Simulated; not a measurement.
# GdIn: exchange against distance

GdIn, tetragonal, space group P4/mmm (No. 123), a = 3.830 Å and c = 3.640 Å. The couplings belong to the antiferromagnetic state, calculated with the PBEsol+U functional (a plane-wave cutoff of 420 eV and 10 × 5 × 12 k-points for the magnetic cell of 4 atoms), with U = 6 eV on Gd f; the moments are 7.29 μB on Gd, counted near the atoms alone. They come from small turns of the moments, whose directions were held while everything else could respond. J is defined by E = −Σ J(ij) e(i)·e(j), with unit vectors along the moments and each pair counted twice, so positive values favour parallel moments.

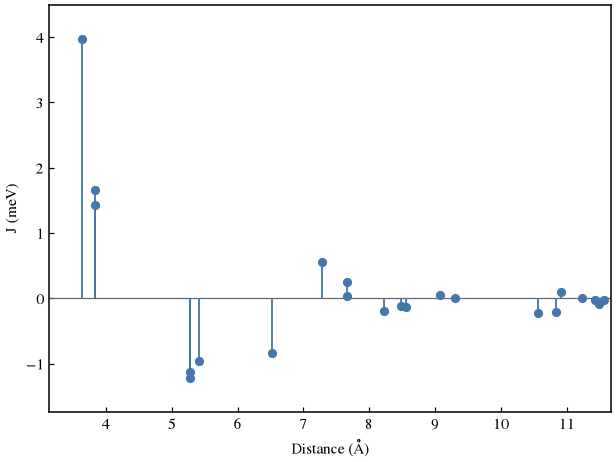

Pairs Gd–Gd at 3.64 Å (2 neighbours) have the strongest coupling: 3.98 meV, which favours parallel moments. No pair farther apart than 7.28 Å has more than a tenth of the largest coupling (pairs were taken out to 11.6 Å). Not all pairs are satisfied: 30 % of the summed |J| works against the order that the crystal takes in this run. As a check, the couplings were set against total energies of other collinear orders: the costliest of the four lies 38.6 meV a magnetic atom above this state in self-consistent runs, and 35.1 meV by the couplings. Whether the real crystal orders in this way isn't compared here.

The larger couplings, nearest first:

```
 pair  distance (Å)  neighbours         J (meV)
Gd–Gd          3.64           2            3.98
Gd–Gd          3.83           4    1.44 to 1.66
Gd–Gd          5.28           8           −1.17
Gd–Gd          5.42           4           −0.95
Gd–Gd          6.53           8           −0.84
Gd–Gd          7.28           2            0.56
Gd–Gd          7.66           4    0.03 to 0.26
Gd–Gd         10.57           8  −0.22 to −0.15
```

Measured cost of the runs behind these results (PBEsol+U, spin-polarised, GdIn, cutoff 420 eV), all on 4 threads of Arm Neoverse V1, shared host:

| run | atoms | k-mesh | wall time |
| --- | --- | --- | --- |
| SCF | 2 | 10×10×12 | 16 s |
| SCF | 4 | 11×11×11 | 15 s |
| SCF | 4 | 5×10×12 | 12 s |
| SCF | 4 | 10×10×6 | 11 s |
| SCF, exchange couplings and bands, from a saved state | 4 | 10×5×12 | 27 min |

Each time is that of one step. Some steps read the files of earlier runs, which need not all be listed here.
